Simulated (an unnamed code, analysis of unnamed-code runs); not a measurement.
## A hop of Mg in Mg2NCl (R-3m), charge +2

Wanted: path and barrier of a jump of Mg in Mg2NCl (R-3m) at charge +2. The case: Mg_i by the interstitialcy path, in a cell of 72 host atoms with 1 Mg put in.

Method: plane-wave PAW DFT, PBEsol; nudged elastic band between two relaxed defect structures at fixed charge in a uniform background, in the unnamed code.

**1. Starting point**

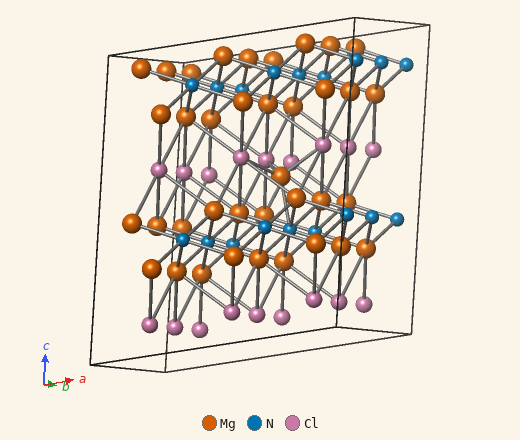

Start, viewed slightly off an axis; magnesium orange, nitrogen blue, chlorine pink.

The cell holds 73 atoms: 37 Mg, 18 N and 18 Cl. Cell: a = 9.861 Å, b = 9.861 Å, c = 12.456 Å, α = 74.7°, β = 74.7°, γ = 60.0°. It derives from Mg2NCl (space group R-3m). Nearest the centre at fractional (0.360, 0.527, 0.880): Mg13 at 1.09 Å, Mg73 at 1.09 Å, N39 at 1.81 Å, Cl36 at 2.17 Å, Cl44 at 2.17 Å, Mg29 at 2.57 Å, Mg37 at 2.57 Å, N15 at 2.95 Å. The cell carries charge +2.

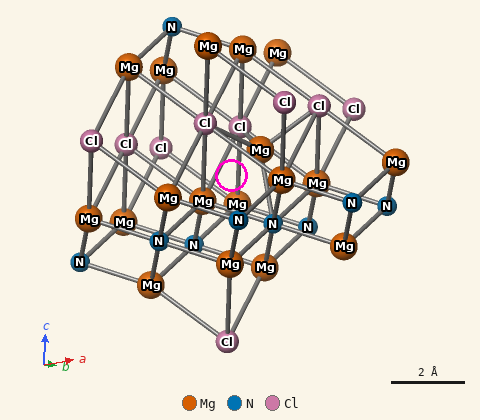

The atoms within 5 Å of the centre. A ring marks the middle of the ideal hop wherever no atom is near it.

Coordinates:

```xyz
73
Lattice="-4.9305 8.5399 0.0000 -9.8610 0.0000 0.0000 -3.2870 1.8977 11.8639" Properties=species:S:1:pos:R:3 pbc="T T T"
Mg   -4.9305    2.8466    3.9720
Mg   -1.6435    0.9489    1.9599
N    -3.2870    1.8977    2.9660
Cl    0.0000    0.0000    0.0000
Mg   -6.5740    3.7955    9.9040
Mg   -3.2870    1.8977    7.8919
N    -4.9305    2.8466    8.8979
Cl   -1.6435    0.9489    5.9320
Mg   -8.2175    2.8466    3.9720
Mg   -4.9305    0.9489    1.9599
N    -6.5740    1.8977    2.9660
Cl   -3.2870    0.0000    0.0000
Mg   -9.8610    3.7955    9.9040
Mg   -6.5740    1.8977    7.8919
N    -8.2175    2.8466    8.8979
Cl   -4.9305    0.9489    5.9320
Mg  -11.5045    2.8466    3.9720
Mg   -8.2175    0.9489    1.9599
N    -9.8610    1.8977    2.9660
Cl   -6.5740    0.0000    0.0000
Mg  -13.1480    3.7955    9.9040
Mg   -9.8610    1.8977    7.8919
N   -11.5045    2.8466    8.8979
Cl   -8.2175    0.9489    5.9320
Mg   -6.5740    5.6932    3.9720
Mg   -3.2870    3.7955    1.9599
N    -4.9305    4.7444    2.9660
Cl   -1.6435    2.8466    0.0000
Mg   -8.2175    6.6421    9.9040
Mg   -4.9305    4.7444    7.8919
N    -6.5740    5.6932    8.8979
Cl   -3.2870    3.7955    5.9320
Mg   -9.8610    5.6932    3.9720
Mg   -6.5740    3.7955    1.9599
N    -8.2175    4.7444    2.9660
Cl   -4.9305    2.8466    0.0000
Mg  -11.5045    6.6421    9.9040
Mg   -8.2175    4.7444    7.8919
N    -9.8610    5.6932    8.8979
Cl   -6.5740    3.7955    5.9320
Mg  -13.1480    5.6932    3.9720
Mg   -9.8610    3.7955    1.9599
N   -11.5045    4.7444    2.9660
Cl   -8.2175    2.8466    0.0000
Mg  -14.7915    6.6421    9.9040
Mg  -11.5045    4.7444    7.8919
N   -13.1480    5.6932    8.8979
Cl   -9.8610    3.7955    5.9320
Mg   -8.2175    8.5399    3.9720
Mg   -4.9305    6.6421    1.9599
N    -6.5740    7.5910    2.9660
Cl   -3.2870    5.6932    0.0000
Mg   -9.8610    9.4887    9.9040
Mg   -6.5740    7.5910    7.8919
N    -8.2175    8.5399    8.8979
Cl   -4.9305    6.6421    5.9320
Mg  -11.5045    8.5399    3.9720
Mg   -8.2175    6.6421    1.9599
N    -9.8610    7.5910    2.9660
Cl   -6.5740    5.6932    0.0000
Mg  -13.1480    9.4887    9.9040
Mg   -9.8610    7.5910    7.8919
N   -11.5045    8.5399    8.8979
Cl   -8.2175    6.6421    5.9320
Mg  -14.7915    8.5399    3.9720
Mg  -11.5045    6.6421    1.9599
N   -13.1480    7.5910    2.9660
Cl   -9.8610    5.6932    0.0000
Mg  -16.4350    9.4887    9.9040
Mg  -13.1480    7.5910    7.8919
N   -14.7915    8.5399    8.8979
Cl  -11.5045    6.6421    5.9320
Mg   -9.8610    5.6932   10.9862
```

The cell's shortest repeat is 9.9 Å.

**2. Relaxation of the start point, charge +2**

A barrier is counted from a minimum, so both ends are relaxed first. Small random displacements break the symmetry of the ideal sites, so that the defect can distort if it gains by it. The charge of +2 is set by the electron count, and a uniform background keeps the cell neutral.

qp2.start/input.yaml

```yaml
crystal:
  lattice:
    - [-4.93049287, 8.53986416, 0.0]
    - [-9.86098574, 0.0, 0.0]
    - [-3.28699525, 1.89774759, 11.86390252]
  atoms:
    - { symbol: Mg, position: [0.25893348, 0.25893348, 0.33479935] }
    - { symbol: Mg, position: [0.07439986, 0.07439986, 0.16520065] }
    - { symbol: "N", position: [0.16666667, 0.16666667, 0.25] }
    - { symbol: Cl, position: [0.0, 0.0, 0.0] }
    - { symbol: Mg, position: [0.25893348, 0.25893348, 0.83479935] }
    - { symbol: Mg, position: [0.07439986, 0.07439986, 0.66520065] }
    - { symbol: "N", position: [0.16666667, 0.16666667, 0.75] }
    - { symbol: Cl, position: [0.0, 0.0, 0.5] }
    - { symbol: Mg, position: [0.25893348, 0.59226681, 0.33479935] }
    - { symbol: Mg, position: [0.07439986, 0.40773319, 0.16520065] }
    - { symbol: "N", position: [0.16666667, 0.5, 0.25] }
    - { symbol: Cl, position: [0.0, 0.33333333, 0.0] }
    - { symbol: Mg, position: [0.25893348, 0.59226681, 0.83479935] }
    - { symbol: Mg, position: [0.07439986, 0.40773319, 0.66520065] }
    - { symbol: "N", position: [0.16666667, 0.5, 0.75] }
    - { symbol: Cl, position: [0.0, 0.33333333, 0.5] }
    - { symbol: Mg, position: [0.25893348, 0.92560014, 0.33479935] }
    - { symbol: Mg, position: [0.07439986, 0.74106652, 0.16520065] }
    - { symbol: "N", position: [0.16666667, 0.83333333, 0.25] }
    - { symbol: Cl, position: [0.0, 0.66666667, 0.0] }
    - { symbol: Mg, position: [0.25893348, 0.92560014, 0.83479935] }
    - { symbol: Mg, position: [0.07439986, 0.74106652, 0.66520065] }
    - { symbol: "N", position: [0.16666667, 0.83333333, 0.75] }
    - { symbol: Cl, position: [0.0, 0.66666667, 0.5] }
    - { symbol: Mg, position: [0.59226681, 0.25893348, 0.33479935] }
    - { symbol: Mg, position: [0.40773319, 0.07439986, 0.16520065] }
    - { symbol: "N", position: [0.5, 0.16666667, 0.25] }
    - { symbol: Cl, position: [0.33333333, 0.0, 0.0] }
    - { symbol: Mg, position: [0.59226681, 0.25893348, 0.83479935] }
    - { symbol: Mg, position: [0.40773319, 0.07439986, 0.66520065] }
    - { symbol: "N", position: [0.5, 0.16666667, 0.75] }
    - { symbol: Cl, position: [0.33333333, 0.0, 0.5] }
    - { symbol: Mg, position: [0.59226681, 0.59226681, 0.33479935] }
    - { symbol: Mg, position: [0.40773319, 0.40773319, 0.16520065] }
    - { symbol: "N", position: [0.5, 0.5, 0.25] }
    - { symbol: Cl, position: [0.33333333, 0.33333333, 0.0] }
    - { symbol: Mg, position: [0.59226681, 0.59226681, 0.83479935] }
    - { symbol: Mg, position: [0.40773319, 0.40773319, 0.66520065] }
    - { symbol: "N", position: [0.5, 0.5, 0.75] }
    - { symbol: Cl, position: [0.33333333, 0.33333333, 0.5] }
    - { symbol: Mg, position: [0.59226681, 0.92560014, 0.33479935] }
    - { symbol: Mg, position: [0.40773319, 0.74106652, 0.16520065] }
    - { symbol: "N", position: [0.5, 0.83333333, 0.25] }
    - { symbol: Cl, position: [0.33333333, 0.66666667, 0.0] }
    - { symbol: Mg, position: [0.59226681, 0.92560014, 0.83479935] }
    - { symbol: Mg, position: [0.40773319, 0.74106652, 0.66520065] }
    - { symbol: "N", position: [0.5, 0.83333333, 0.75] }
    - { symbol: Cl, position: [0.33333333, 0.66666667, 0.5] }
    - { symbol: Mg, position: [0.92560014, 0.25893348, 0.33479935] }
    - { symbol: Mg, position: [0.74106652, 0.07439986, 0.16520065] }
    - { symbol: "N", position: [0.83333333, 0.16666667, 0.25] }
    - { symbol: Cl, position: [0.66666667, 0.0, 0.0] }
    - { symbol: Mg, position: [0.92560014, 0.25893348, 0.83479935] }
    - { symbol: Mg, position: [0.74106652, 0.07439986, 0.66520065] }
    - { symbol: "N", position: [0.83333333, 0.16666667, 0.75] }
    - { symbol: Cl, position: [0.66666667, 0.0, 0.5] }
    - { symbol: Mg, position: [0.92560014, 0.59226681, 0.33479935] }
    - { symbol: Mg, position: [0.74106652, 0.40773319, 0.16520065] }
    - { symbol: "N", position: [0.83333333, 0.5, 0.25] }
    - { symbol: Cl, position: [0.66666667, 0.33333333, 0.0] }
    - { symbol: Mg, position: [0.92560014, 0.59226681, 0.83479935] }
    - { symbol: Mg, position: [0.74106652, 0.40773319, 0.66520065] }
    - { symbol: "N", position: [0.83333333, 0.5, 0.75] }
    - { symbol: Cl, position: [0.66666667, 0.33333333, 0.5] }
    - { symbol: Mg, position: [0.92560014, 0.92560014, 0.33479935] }
    - { symbol: Mg, position: [0.74106652, 0.74106652, 0.16520065] }
    - { symbol: "N", position: [0.83333333, 0.83333333, 0.25] }
    - { symbol: Cl, position: [0.66666667, 0.66666667, 0.0] }
    - { symbol: Mg, position: [0.92560014, 0.92560014, 0.83479935] }
    - { symbol: Mg, position: [0.74106652, 0.74106652, 0.66520065] }
    - { symbol: "N", position: [0.83333333, 0.83333333, 0.75] }
    - { symbol: Cl, position: [0.66666667, 0.66666667, 0.5] }
    - { symbol: Mg, position: [0.460884, 0.460884, 0.92602] }
total_charge: 2
basis:
  ecutwfc: 420
  xc_grid: 2
hamiltonian:
  xc: pbesol
kpoints:
  mp_grid: { grid: [1, 1, 1], shift: [0.25, 0.25, 0.25] }
scf:
  occupations: { method: fixed }
  max_iter: 120
output:
  forces: true
relax:
  f_tol: 0.02
  max_steps: 70
  random_displacement: { amplitude: 0.03, seed: 2868 }
```

The run is started by

```bash
dft run input.yaml --threads 32 --pin off --max-ram 131891MiB --backend cuda --events-out ev --progress --plain --runs-dir out
```

Numbers of over 12 decimals in the logs are rounded to 6 here.

What it wrote:

```text
[...]
Engine: dft, aarch64-unknown-linux-gnu
[...]
Pseudopotential: Mg, paw, valence charge 10, recommended cutoff 420 eV (normal), Mg.paw
Pseudopotential: N, paw, valence charge 5, recommended cutoff 420 eV (normal), N.paw
Pseudopotential: Cl, paw, valence charge 7, recommended cutoff 420 eV (normal), Cl.paw
Functional definition: PBEsol
[...]
Crystal: 73 atoms, lattice volume = 999.077 Å³
Basis set: ecut = 420 eV, 19563 PW (Γ), exchange–correlation on 144×144×180 points (8 copies of the dense FFT grid, shifted against one another)
Bands: 365, of which v1, the nominal top of the filled ones, is band 292 counted from 1 (291 counted from 0)
[...]
k-points: 1
[...]
Functional: x = pbesol(κ = 0.804, μ = 0.123457), c = pbesol(β = 0.046)
SCF iter   1: F=—  HF=-96750.294854 eV  |F-HF|=—  |Δ(HF+E_count)|=         —  Δρ=7.66e-3  dr2=7.94e-1  ethr=1.77e-3  ⟨swp⟩=5.0  Hψ=1071  notcnv=0  defer=70
[...]
SCF iter   2: F=—  HF=-96750.071095 eV  |F-HF|=—  |Δ(HF+E_count)|=   2.24e-1  Δρ=3.60e-3  dr2=2.39e-1  ethr=1.36e-4  ⟨swp⟩=2.0  Hψ=460  notcnv=0  defer=71
[...]
SCF 1 converged in 7 iterations: F = -96749.969679 eV  dr2 = 5.16e-6
[...]
relax step   1: F+E_penalty+E_count = -96749.96967902 eV  Δ(F+E_penalty+E_count) = +0.000e0 eV  max|allowed force component| = 4.518e0 eV/Å  Δτ_max = 0.0000 Å  (7 SCF iters, dr2 threshold 1.00e-5 eV,  [...]
[...]
SCF iter   1: F=—  HF=-96753.513321 eV  |F-HF|=—  |Δ(HF+E_count)|=         —  Δρ=1.39e-2  dr2=2.06e0  ethr=3.51e-4  ⟨swp⟩=1.0  Hψ=1219  notcnv=0  defer=69
[...]
SCF iter   2: F=—  HF=-96753.103227 eV  |F-HF|=—  |Δ(HF+E_count)|=   4.10e-1  Δρ=7.15e-3  dr2=4.06e-1  ethr=3.51e-4  ⟨swp⟩=2.0  Hψ=408  notcnv=0  defer=71
[...]
SCF 9 converged in 7 iterations: F = -96754.238514 eV  dr2 = 1.18e-8
[...]
SCF converged after 7 iterations
[...]
```

It took 7.8 s on 1 × NVIDIA GB200 with 32 threads of Arm Neoverse V2, shared host; peak memory 1.5 GiB; 25 s of CPU time.

The steps of the relaxation:

| step | energy less that of the first step (eV) | largest force component (eV/Å) |
| --- | --- | --- |
| 1 | 0.0000 | 4.5175 |
| 2 | -3.0499 | 2.0888 |
| 3 | -4.0513 | 0.6404 |
| 4 | -4.1988 | 0.8713 |
| 5 | -4.2607 | 0.0725 |
| 6 | -4.2656 | 0.0522 |
| 7 | -4.2680 | 0.0371 |
| 8 | -4.2653 | 0.0761 |
| 9 | -4.2688 | 0.0096 |

Relaxation step 8 was tried and not accepted.

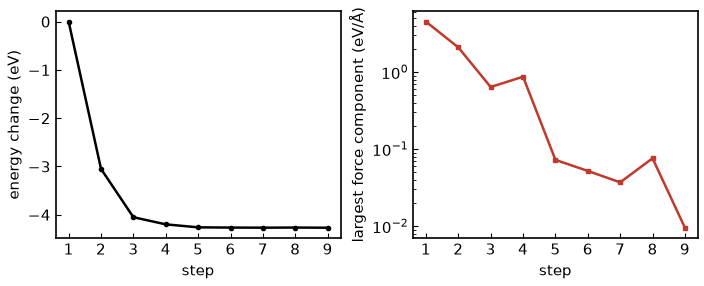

Energy and largest force along the relaxation.

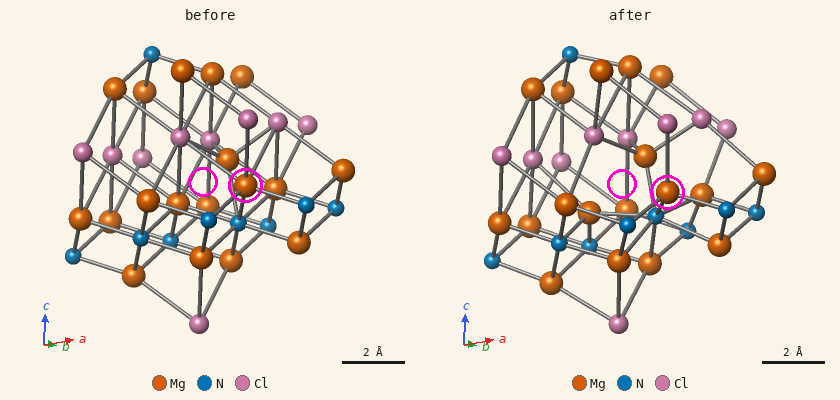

Before and after: the atoms that start within 5 Å of the centre. Mg29, which moves most, is ringed if it is among them. A ring with no atom in it marks the middle of the ideal hop.

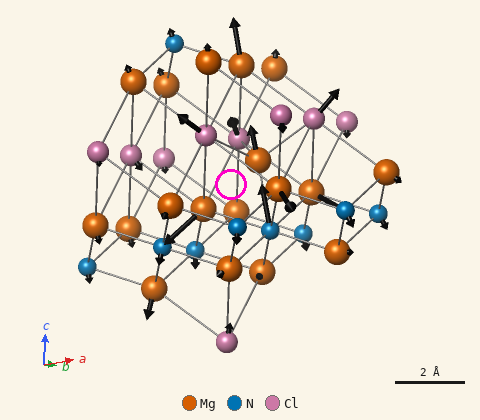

Displacements in the relaxation from the typed sites near the centre, exaggerated; the longest in the cell stands for 0.34 Å. A ring marks the middle of the ideal hop wherever no atom is near it.

The atoms that moved most (Å, from the sites as typed, ahead of the random displacement):

| atom | dx | dy | dz | length |
| --- | --- | --- | --- | --- |
| Mg29 | 0.252 | 0.143 | -0.174 | 0.338 |
| Mg13 | 0.002 | -0.289 | -0.170 | 0.335 |
| Mg37 | -0.253 | 0.145 | -0.154 | 0.330 |
| N39 | 0.006 | -0.002 | 0.306 | 0.306 |
| Mg34 | -0.003 | 0.000 | 0.292 | 0.292 |
| Cl36 | 0.177 | -0.103 | 0.144 | 0.250 |
| Cl60 | -0.016 | 0.183 | 0.147 | 0.235 |
| Cl44 | -0.159 | -0.074 | 0.149 | 0.230 |

Neighbours of Mg73 at the end:

| atom | distance (Å) |
| --- | --- |
| N39 | 1.978 |
| Cl60 | 2.243 |
| Cl44 | 2.243 |
| Cl36 | 2.245 |
| Mg29 | 2.616 |
| Mg13 | 2.620 |
| Mg37 | 2.628 |
| Mg34 | 2.934 |

Read from the output:

| Property | Result |
| --- | --- |
| free energy | -96754.2385 eV |
| r.m.s. move of the farther half of the atoms | 0.06434 Å |
| largest move from the ideal geometry of this structure, a common shift of the far atoms taken out | 0.3391 Å |

The relaxation gained 4.269 eV and ended with a largest force component of 0.0096 eV/Å.

[end of part 1 of 3]

[Logs are printed without paths, hosts, clocks, repeated set-up lines and the standing remarks that a program may print on its own settings, such as how far it seeks lower states.]

[Hosts, paths, dates, database ids (printed as entryN), source tags and the programs' standing remarks are cut or masked in the printed files.]
